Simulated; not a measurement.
# LaMnO₃: constrained or rigid moments?

LaMnO₃ (space group Pnma, No. 62), with a = 5.747 Å, b = 7.693 Å and c = 5.537 Å. Both sets of couplings belong to the same ferromagnetic state, computed with PBEsol+U (a plane-wave cutoff of 420 eV and 6 × 4 × 6 k-points), with U = 4 eV on Mn d. One comes from small turns of the moments, whose directions were held while everything else could respond; the other from the magnetic force theorem: the moments turn rigidly by small angles and nothing else responds. Energies follow E = −Σ J(ij) e(i)·e(j) with each pair counted twice, so J > 0 favours parallel moments.

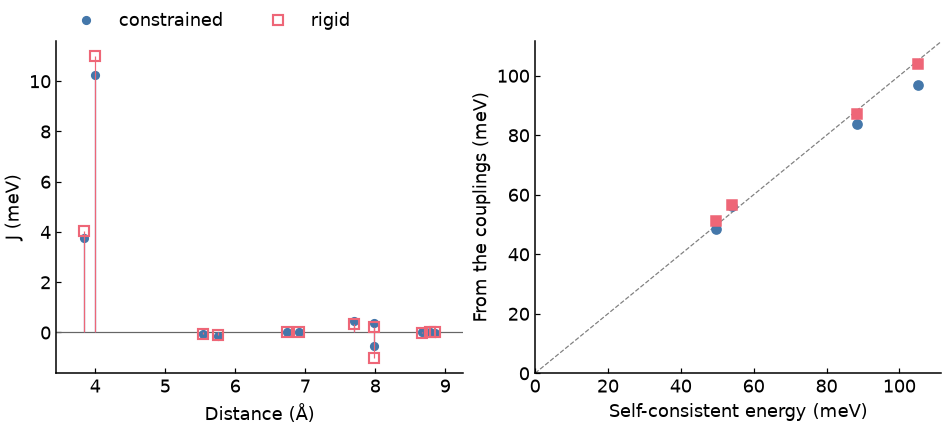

At 3.99 Å, where coupling is strongest, J is 10.2 meV with constrained and 11.0 meV with rigid moments. The second plot sets the energies of four other collinear orders, as the couplings predict them, against self-consistent runs (all per magnetic atom and from this state). The constrained set is off by 8.20 meV at most, the rigid one by 2.54 meV, so for these orders the rigid couplings come closer on the whole, which can also be errors that cancel. Rigid moments are the cheaper approximation; they can miss the size of a coupling and at times its sign. The real crystal has ferromagnetic layers that alternate in direction below about 140 K (arXiv:0704.1402); the couplings found here favour parallel layers instead, against experiment.

What the underlying runs cost (PBEsol+U, spin-polarised, LaMnO3, cutoff 420 eV), all on 1 × NVIDIA GB200 with 32 threads of Arm Neoverse V2, shared host:

| run | atoms | k-mesh | runs | wall time |
| --- | --- | --- | --- | --- |
| SCF | 20 | 6×4×6 | 2 | 3.4 to 4.2 s each |
| SCF | 40 | 3×4×6 | 1 | 6.3 s |
| SCF | 40 | 6×4×3 | 1 | 4.9 s |
| SCF, exchange couplings and bands, from a saved state | 20 | 6×4×6 | 2 | 10 to 56 s each |

Each time is that of one step. Some steps read the files of earlier runs, which need not all be listed here.
